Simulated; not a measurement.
# Optical response of Cs2CdCl4

Aim: the dielectric function of Cs2CdCl4, and the optical constants that follow from it.

Method: DFT, PBE, plane-wave PAW, default files, scalar-relativistic, independent-particle optical response without local fields.

## Step 1: Starting point

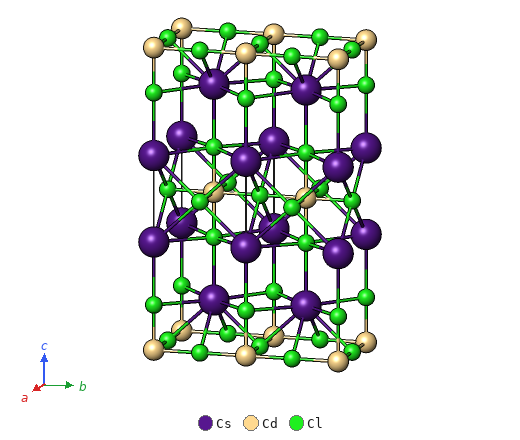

The starting structure, seen slightly off an axis (caesium purple, cadmium orange, chlorine green). 1×2×1 cells are drawn. This picture shows the conventional cell, with its axes. Some periodic images of atoms are drawn too.

## Step 2: Ground state and bands

The self-consistent density comes first; it also tells whether there is a gap, which decides the occupations and the need for a Drude term.

This step: DFT, PBE, plane-wave PAW, default files, scalar-relativistic, ground state.

Input file input.yaml:

```yaml
crystal:
  lattice:
    - [-2.63, 2.63, 8.44]
    - [2.63, -2.63, 8.44]
    - [2.63, 2.63, -8.44]
  atoms:
    - { symbol: Cs, position: [0.643, 0.643, 0.0] }
    - { symbol: Cs, position: [0.357, 0.357, 0.0] }
    - { symbol: Cd, position: [0.0, 0.0, 0.0] }
    - { symbol: Cl, position: [0.0, 0.5, 0.5] }
    - { symbol: Cl, position: [0.5, 0.0, 0.5] }
    - { symbol: Cl, position: [0.851, 0.851, 0.0] }
    - { symbol: Cl, position: [0.149, 0.149, 0.0] }
kpoints:
  mp_grid: { grid: [6, 6, 6] }
  band_path:
    path:
      - [[0.0, 0.0, 0.0], [0.0, 0.0, 0.5], [-0.04855082, 0.04855082, 0.5], [-0.27427541, 0.27427541, 0.27427541], [0.0, 0.0, 0.0], [0.5, 0.5, -0.5], [0.27427541, 0.72572459, -0.27427541], [0.0, 0.5, 0.0], [0.25, 0.25, 0.25], [0.5, 0.5, -0.04855082], [0.5, 0.5, -0.5]]
      - [[0.0, 0.0, 0.5], [0.25, 0.25, 0.25]]
    npoints: 6
scf:
  occupations: { method: fermi_dirac, width: 0.05 }
  n_extra_bands: 11
hamiltonian:
  xc: pbe
  pseudopotentials: { kind: paw }
output:
  forces: true
  stress: true
  populations: true
  write_bands: true
```

Run with:

```bash
$ dft run input.yaml --threads 4 --pin off --max-ram 8192MiB --backend cpu --events-out ev --progress --plain --runs-dir out
```

Numbers of over 12 decimals in the logs are rounded to 6 here.

The program printed:

```text
basis.fft_grid_basis auto: the FFT boxes are laid along the combinations [[1, 0, 1], [0, 1, 1], [0, 0, 1]] of the cell's own vectors, 5.260, 5.260 and 9.223 Å long. The dense box has 36×36×64 points. Along the cell's own vectors, as sized, it would have 64×64×64, 3.16 times as many. Of the 16 symmetry operations that the crystal satisfies within crystal.symmetry.tolerance (time reversal apart; of a slab, those that k [...]
scf.n_extra_bands = 11 over 33 filled bands (N_el = 66.0): the run solves 44 bands
Engine: dft, aarch64-unknown-linux-gnu
Pseudopotentials: kind: paw
Pseudopotential: Cs, paw, valence charge 9, recommended cutoff 420 eV (normal), Cs.paw
Pseudopotential: Cd, paw, valence charge 20, recommended cutoff 420 eV (normal), Cd.paw
Pseudopotential: Cl, paw, valence charge 7, recommended cutoff 420 eV (normal), Cl.paw
Functional definition: PBE
  parameter kappa = 0.804
  parameter beta = 0.066725
  exchange = pbe_x(kappa = kappa, mu = beta*pi^2/3)
  correlation = pbe_c(beta = beta)
Crystal: 7 atoms, lattice volume = 233.515 Å³
Basis set: ecut = 420 eV, 4589 PW (Γ), FFT grids on a1+a3, a2+a3, a3, exchange–correlation on 72×72×128 points (8 copies of the dense FFT grid, shifted against one another)
Bands: 44, of which v1, the nominal top of the filled ones, is band 33 counted from 1 (32 counted from 0)
Symmetry: 16 space group operations
Space group: I4/mmm (ITA 139), of the structure as read, at distance tolerance 6.2e-5 Å
k-points: 30 of 216
Non-local potential: Cs, projectors of the file, l = 0: 3, l = 1: 2, l = 2: 2, l = 3: 2
Non-local potential: Cd, projectors of the file, l = 0: 3, l = 1: 2, l = 2: 2, l = 3: 1
Non-local potential: Cl, projectors of the file, l = 0: 2, l = 1: 2, l = 2: 2
PAW form: soft (Blöchl's): semilocal exchange-correlation on the pseudo side does not see the compensation charge
PAW one-centre angular grid: Cs, 194 points (default); XC on 64 Gauss nodes
PAW one-centre angular grid: Cd, 590 points (default); XC on 64 Gauss nodes
PAW one-centre angular grid: Cl, 110 points (default); XC on 64 Gauss nodes
Initial density: superposition of atomic densities (neutral atoms: chi_scale 0, normalization atom), corrected by the library's trained network
Initial wavefunctions: pseudopotential atomic-orbital guess
Functional: x = pbe(κ = 0.804, μ = 0.219515), c = pbe(β = 0.066725)
SCF iter   1: F=—  HF=-23925.445939 eV  |F-HF|=—  |Δ(HF+E_count)|=         —  Δρ=3.58e-4  dr2=4.18e-4  ethr=1.77e-3  ⟨swp⟩=8.7  Hψ=6421  notcnv=0  defer=22
preconditioner: auto → Resta (q_TF=auto, 2.210 Å⁻¹)  ε∞=3.0  [insulator: Δε(μ)=3.375 eV  Ē_g=13.234 eV  σ=0.050 eV  W_gap=1.00  n_scr=32 (ndim 8)  ℏωp=18.5 eV  f_vac=0.125  D(μ)=0.00/eV (n_scr^D=0)  ε∞_Penn≈3.0]
SCF iter   2: F=—  HF=-23925.447803 eV  |F-HF|=—  |Δ(HF+E_count)|=   1.86e-3  Δρ=2.60e-4  dr2=2.21e-4  ethr=6.33e-7  ⟨swp⟩=3.2  Hψ=3089  notcnv=0  defer=61
SCF iter   3: F=—  HF=-23925.447823 eV  |F-HF|=—  |Δ(HF+E_count)|=   1.99e-5  Δρ=1.18e-4  dr2=4.20e-5  ethr=3.35e-7  ⟨swp⟩=2.0  Hψ=1537  notcnv=0  defer=61
SCF iter   4: F=—  HF=-23925.447971 eV  |F-HF|=—  |Δ(HF+E_count)|=   1.48e-4  Δρ=1.81e-5  dr2=1.13e-6  ethr=6.37e-8  ⟨swp⟩=2.0  Hψ=1961  notcnv=0  defer=61
SCF iter   5: F=—  HF=-23925.447972 eV  |F-HF|=—  |Δ(HF+E_count)|=   9.80e-7  Δρ=9.94e-6  dr2=2.60e-7  ethr=1.71e-9  ⟨swp⟩=2.0  Hψ=1839  notcnv=0  defer=61
SCF iter   6: F=-23925.447972 eV  HF=-23925.447972 eV  |F-HF|=1.03e-8  |Δ(HF+E_count)|=   3.61e-9  Δρ=2.75e-6  dr2=2.22e-8  ethr=1.52e-10  ⟨swp⟩=11.2  Hψ=6428  notcnv=0
SCF 1 converged in 6 iterations: F = -23925.447972 eV  dr2 = 2.22e-8
  greatest PAW one-centre occupation: 1.000 electrons in one spin orbital (limit 2), on the Cd atom at site 2 (counted from 0), in its partial waves of l = 0
NSCF: frozen V_eff on 68 k-points
SCF converged after 6 iterations
Free energy (F): -23925.447972 eV
Harris-Foulkes:  -23925.447972 eV  (|F-HF|=1.03e-8)
Internal energy: -23925.447972 eV  (E = F + TS)
E sigma→0 (E₀):  -23925.447972 eV
Fermi energy:    4.615658 eV
--- Per-component energies (eV) ---
  E_band       = -728.623601
  E_kinetic    = 1437.703214
  E_local      = -7450.278879  (includes V_loc(G=0)·N_el)
  E_nonlocal   = 209.689288
  E_hartree    = 3305.867225
  E_xc         = -956.196390
  E_vxc        = -965.654630  (∫ρ·V_xc dr)
  E_paw        = -16855.709300  (= ΣΔE_a)
  E_vpaw       = -571.826436  (= ΣTr[D̂ρ^β])
  E_aug_tail   = 0.000370  (compensation charges beyond the density's cutoff)
  E_ewald      = -3616.523498
  E_smearing   = -0.000000  (= −TS)
  E_closure    = -0.000000  (closes the sum)
  Σ components = -23925.447972   (vs F -23925.447972, Δ=0.00e0)
--- Forces (eV/Å), atoms counted from 1 ---
  atom   1  Cs     0.00000000     0.00000000    -0.03052639
  atom   2  Cs     0.00000000     0.00000000     0.03052639
  atom   3  Cd     0.00000000     0.00000000    -0.00000000
  atom   4  Cl     0.00000000     0.00000000     0.00000000
  atom   5  Cl     0.00000000     0.00000000     0.00000000
  atom   6  Cl     0.00000000    -0.00000000    -0.60656227
  atom   7  Cl     0.00000000     0.00000000     0.60656227
  max |Σ_I F_I| component: 2.22e-16 eV/Å
--- Stress (GPa, compression-positive) ---
        1.600854       0.000000      -0.000000
        0.000000       1.600854      -0.000000
        0.000000       0.000000       2.332542
  P = ⅓ Tr σ = 1.8448 GPa (18.448 kbar)
--- Band table (eV; the first three rows and the last of 30) ---
  k-point 0: bands = [... 29 lower, 2.0907, 2.1880, 2.2762, 2.2762, 6.2492, 8.1341, 9.0464, 9.3163, ... 7 higher]
  k-point 1: bands = [... 29 lower, 2.2109, 2.2119, 2.3247, 2.3611, 6.8588, 8.6068, 9.0176, 9.8037, ... 7 higher]
  k-point 2: bands = [... 29 lower, 2.3360, 2.4228, 2.5372, 2.5782, 8.1920, 8.9600, 9.1533, 9.8952, ... 7 higher]
  k-point 29: bands = [... 29 lower, 2.1038, 2.1038, 2.2905, 2.2905, 6.5410, 8.3619, 8.5094, 9.1575, ... 7 higher]
--- Löwdin populations: 7 sites ---
  site symbol       q [e]
     0     Cs      8.2174
     1     Cs      8.2174
     2     Cd     18.6178
     3     Cl      7.6622
     4     Cl      7.6622
     5     Cl      7.6651
     6     Cl      7.6651
  spilling = 0.004437 (of n_electrons = 66.000000)
```

Run time: 10 s. Hardware: 4 threads of Arm Neoverse V1, shared host; peak memory 0.83 GiB; 40 s of CPU time.

Numbers from this step:

| Item | Value |
| --- | --- |
| free energy | -23925.4480 eV |
| Fermi energy | 4.616 eV |
| gap by band count | 3.387 eV |
| electrons | 66 |
| symmetry operations | 16 |
| pressure | 1.845 GPa |
| gap on the k-mesh | 3.387 eV |
| volume | 233.5 Å³ |
| gap on the path | 3.387 eV |
| least direct gap on the path | 3.973 eV |

There is a gap, 3.39 eV on the path, so no carriers' term is needed. The cell is left with a pressure of 1.8 GPa and forces up to 0.61 eV/Å, as it stands unrelaxed at this level.

The electronic bands at the labelled points (eV, zero at the Fermi level; v1 is the highest filled band, c1 the lowest empty one):

```tsv
point	v4	v3	v2	v1	c1	c2	c3	c4
Γ	-2.52	-2.43	-2.34	-2.34	1.63	3.52	4.43	4.70
X	-2.15	-2.14	-1.87	-1.75	3.86	4.62	4.72	4.85
Y	-2.17	-2.14	-1.88	-1.80	3.91	4.50	4.62	4.88
S	-2.54	-2.52	-2.14	-1.85	3.46	4.61	4.68	5.62
Γ	-2.52	-2.43	-2.34	-2.34	1.63	3.52	4.43	4.70
Z	-2.51	-2.51	-2.33	-2.33	1.93	3.75	3.89	4.54
S1	-2.54	-2.52	-2.14	-1.85	3.46	4.61	4.68	5.62
N	-2.53	-2.51	-2.14	-1.86	3.57	4.51	4.79	5.61
P	-2.19	-2.15	-1.88	-1.75	4.10	4.10	4.74	5.05
Y1	-2.17	-2.14	-1.88	-1.80	3.91	4.50	4.62	4.88
Z	-2.51	-2.51	-2.33	-2.33	1.93	3.75	3.89	4.54
jump to X	-2.15	-2.14	-1.87	-1.75	3.86	4.62	4.72	4.85
P	-2.19	-2.15	-1.88	-1.75	4.10	4.10	4.74	5.05
```

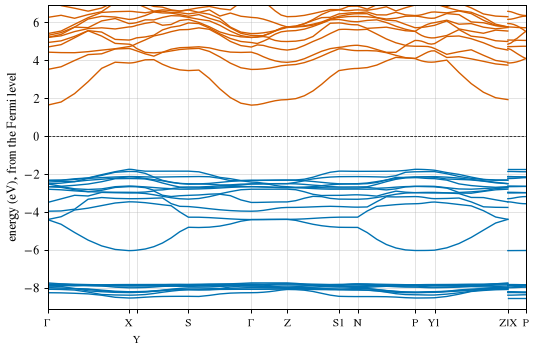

Electronic bands along the path; lines of filled and empty bands in two colours.

## Step 3: Spectrum

With the density converged, the vertical transitions are summed over the zone.

This step: DFT, PBE, plane-wave PAW, default files, scalar-relativistic, independent-particle optical response without local fields.

input.yaml, the sections that differ from step 2:

```yaml
kpoints:
  mp_grid: { grid: [6, 6, 6] }
scf:
  occupations: { method: fixed }
output:
  optics:
    e_range: [0, 25]
    de: 0.05
    sigma: 0.15
    nscf_kmesh: { grid: [8, 8, 8] }
    bands: { spectra_wanted_up_to: 22 }
# crystal, hamiltonian: as in step 2
```

The program printed:

```text
[...]
Crystal: 7 atoms, lattice volume = 233.515 Å³
Basis set: ecut = 420 eV, 4589 PW (Γ), FFT grids on a1+a3, a2+a3, a3
Bands: 40, of which v1, the nominal top of the filled ones, is band 33 counted from 1 (32 counted from 0)
Symmetry: 16 space group operations
[...]
k-points: 30 of 216
[...]
SCF iter   1: F=—  HF=-23925.446199 eV  |F-HF|=—  |Δ(HF+E_count)|=         —  Δρ=3.38e-4  dr2=3.54e-4  ethr=1.77e-3  ⟨swp⟩=5.5  Hψ=4151  notcnv=0  defer=123
[...]
SCF iter   9: F=-23925.448053 eV  HF=-23925.448053 eV  |F-HF|=7.28e-12  |Δ(HF+E_count)|=  7.28e-11  Δρ=2.53e-8  dr2=2.39e-12  ethr=1.00e-12  ⟨swp⟩=13.4  Hψ=6164  notcnv=0
SCF 1 converged in 9 iterations: F = -23925.448053 eV  dr2 = 2.39e-12
[...]
NSCF: frozen V_eff on 59 k-points
[...]
output.optics: what the bands over the 141 summed would add to eps1, eps2 and the energy-loss function is held between a lower and an upper bound (8 Lanczos steps). eps1, eps2 and their loss function (loss_summed_bands) are given on every row as the summed bands alone make them. Along an axis, on a row where the two bounds hold the loss function to about 1 % of the greater of itself and 0.5 % of |1/eps|, its cell (loss_completed) is given, with the completed eps1 and eps2 that it is formed of (a cell that is left empty reads nan in the table and null in the record). The two bounds hold it so along every axis on all 501 rows up to 25.000 eV. [rest of the remark cut]
SCF converged after 9 iterations
Free energy (F): -23925.448053 eV
[...]
Internal energy: -23925.448053 eV  (E = F + TS)
E sigma→0 (E₀):  -23925.448053 eV
Fermi energy:    2.861965 eV
[...]
--- Band table (eV; the first three rows and the last of 30) ---
  k-point 0: bands = [... 29 lower, 2.0908, 2.1880, 2.2763, 2.2763, 6.2492, 8.1341, 9.0464, 9.3164, ... 3 higher]
  k-point 1: bands = [... 29 lower, 2.2109, 2.2120, 2.3248, 2.3612, 6.8587, 8.6069, 9.0176, 9.8037, ... 3 higher]
  k-point 2: bands = [... 29 lower, 2.3361, 2.4229, 2.5371, 2.5782, 8.1920, 8.9600, 9.1533, 9.8952, ... 3 higher]
  k-point 29: bands = [... 29 lower, 2.1039, 2.1039, 2.2905, 2.2905, 6.5410, 8.3620, 8.5095, 9.1575, ... 3 higher]
```

Run time: 4.2 min. Hardware: 4 threads; peak memory 4.6 GiB.

Numbers from this step:

| Quantity | Value |
| --- | --- |
| electronic dielectric constant ε∞, mean over x, y and z (by symmetry where fewer were run) | 3.201 |
| absorption onset, first axis (α over 10⁴ cm⁻¹, or the direct gap if that lies higher) | 3.973 eV |
| main peak of Im epsilon, first axis | 8.352 eV |
| centre of weight of the strongest loss peak in the window | 20.51 eV |
| least direct gap on the mesh | 3.973 eV |
| bands summed | 141 |
| spectra valid up to | 29.45 eV |
| program's estimate of the k-sum error in Im epsilon | 0.17 % |
| electrons in the f-sum | 47.61 |

The Im ε has structure finer than the step of the table below, so its rows give means over 1 eV, whole bins alone (the curve runs from 0 to 25 eV). Peaks (eV: height): E ∥ x or y 6.3: 2.98, 8.3: 4.40, 12.2: 3.68, 13.8: 3.94; E ∥ z 6.2: 3.69, 7.8: 3.95, 12.3: 3.75, 13.2: 3.29.

Table of Im ε by photon energy; means over each step:

```tsv
photon energy (eV)	E ∥ x or y	E ∥ z
3	0	0
4	0.396	0.302
5	1.20	0.722
6	1.98	2.29
7	2.24	2.98
8	3.55	3.33
9	3.08	3.01
10	2.03	2.39
11	2.10	2.54
12	3.15	2.93
13	2.60	2.91
14	3.74	2.95
15	2.50	2.37
16	1.19	1.59
17	1.16	1.05
18	0.911	0.918
19	0.509	0.468
20	0.444	0.390
21	0.319	0.350
22	0.286	0.309
23	0.291	0.214
24	0.222	0.184
```

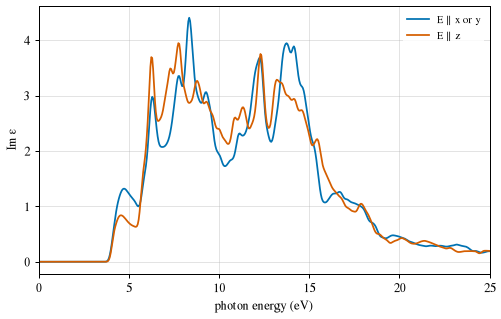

Im ε, plotted against photon energy.

The Re ε by photon energy:

```tsv
photon energy (eV)	E ∥ x or y	E ∥ z
0.0	3.19	3.21
2.5	3.44	3.45
5.0	3.89	4.16
7.5	3.99	3.34
10.0	1.33	1.54
12.5	0.499	0.461
15.0	-1.16	-0.573
17.5	-0.291	-0.263
20.0	0.0352	0.110
22.5	0.340	0.273
25.0	0.497	0.489
```

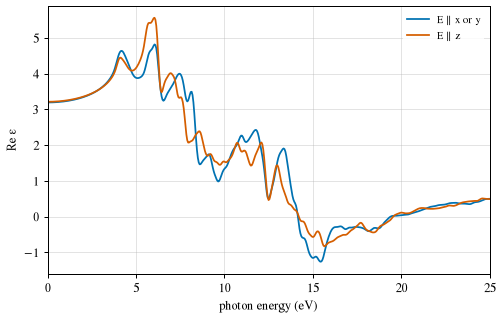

Re ε against photon energy.

Table of loss function −Im 1/ε at q → 0 by energy loss; read off at these points:

```tsv
energy loss (eV)	E ∥ x or y	E ∥ z
2.0	0	0
4.0	0.0103	0.00839
6.0	0.0709	0.0630
8.0	0.150	0.218
10.0	0.350	0.295
12.0	0.213	0.238
14.0	0.262	0.341
16.0	0.788	0.535
18.0	0.906	0.884
19.3	2.32	2.31
19.6	2.10	2.85
20.0	2.20	2.27
20.8	2.63	2.37
22.0	1.64	2.11
24.0	1.17	0.864
```

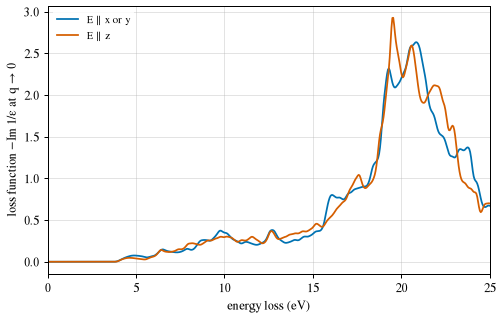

Loss function −Im 1/ε at q → 0 against energy loss.

The refractive index n and extinction k by photon energy:

```tsv
photon energy (eV)	n, E ∥ x or y	k, E ∥ x or y	n, E ∥ z	k, E ∥ z
0.0	1.79	0	1.79	0
2.5	1.85	0	1.86	0
5.0	2.00	0.309	2.05	0.172
7.5	2.10	0.661	2.01	0.848
10.0	1.36	0.715	1.48	0.809
12.5	1.32	1.11	1.34	1.15
15.0	0.882	1.39	0.944	1.21
17.5	0.635	0.833	0.583	0.776
20.0	0.494	0.457	0.517	0.398
22.5	0.624	0.222	0.566	0.218
25.0	0.717	0.133	0.713	0.136
```

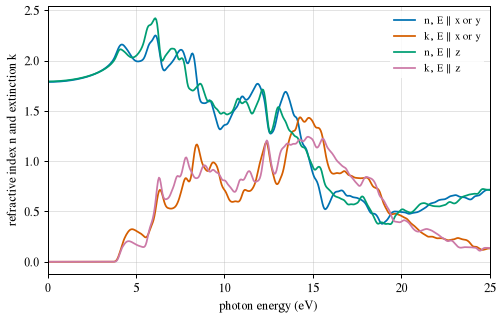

Refractive index n and extinction k, plotted against photon energy.

Values under 1 per cm are given as 1. Table of absorption coefficient by photon energy:

```tsv
photon energy (eV)	E ∥ x or y (1/cm)	E ∥ z (1/cm)
0.00	1	1
1.00	1	1
2.00	1	1
3.00	1	1
4.00	19893	15539
5.00	1.6e5	87130
6.00	2.6e5	2.9e5
7.00	3.7e5	4.9e5
8.00	6.5e5	7.7e5
9.00	8.3e5	8.6e5
10.00	7.3e5	8.2e5
11.00	7.4e5	9.1e5
12.00	1.2e6	1.0e6
13.00	1.0e6	1.2e6
14.00	1.9e6	1.7e6
15.00	2.1e6	1.8e6
16.00	1.5e6	1.8e6
17.00	1.5e6	1.5e6
18.00	1.5e6	1.5e6
19.00	1.1e6	1.2e6
20.00	9.3e5	8.1e5
21.00	6.7e5	6.4e5
22.00	5.2e5	6.3e5
23.00	5.2e5	4.4e5
24.00	4.0e5	3.5e5
25.00	3.4e5	3.5e5
```

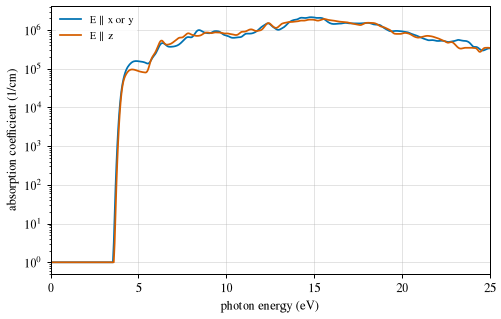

Absorption coefficient against photon energy.

At chosen wavelengths:

```tsv
wavelength (nm)	n xy	k xy	R (%) xy	1/α xy	n z	k z	R (%) z	1/α z
1550	1.79	0.000	8.1	over 1 mm	1.80	0.000	8.1	over 1 mm
633	1.83	0.000	8.5	over 1 mm	1.83	0.000	8.6	over 1 mm
450	1.87	0.000	9.2	over 1 mm	1.87	0.000	9.2	over 1 mm
405	1.90	0.000	9.6	over 1 mm	1.90	0.000	9.6	over 1 mm
365	1.94	0.000	10.3	over 1 mm	1.94	0.000	10.2	over 1 mm
308	2.13	0.061	13.0	400 nm	2.10	0.050	12.6	485 nm
248	2.00	0.309	12.0	64 nm	2.05	0.172	12.1	115 nm
```

Rows near the edge hang on the gap, which this functional as a rule makes too small, and phonon-assisted absorption is left out.

Through 1 µm of it, D65 light comes out colourless (x = 0.314, y = 0.330; 84 % transmitted).

The f-sum over the summed bands holds 47.6 of the cell's 66 electrons outside the frozen cores, 20 of which lie in bands more than 12 eV below the Fermi level, whose transitions come at higher energies. Up to 25 eV the strength has a mean oscillator energy of 10.9 eV, well above the main peak, so higher transitions carry much of it.

(Continued in part 2 of 2.)

[Logs are printed without paths, hosts, clocks, repeated set-up lines and the standing remarks that a program may print on its own settings, such as how far it seeks lower states.]

[Hosts, paths, dates, database ids (printed as entryN), source tags and the programs' standing remarks are cut or masked in the printed files.]
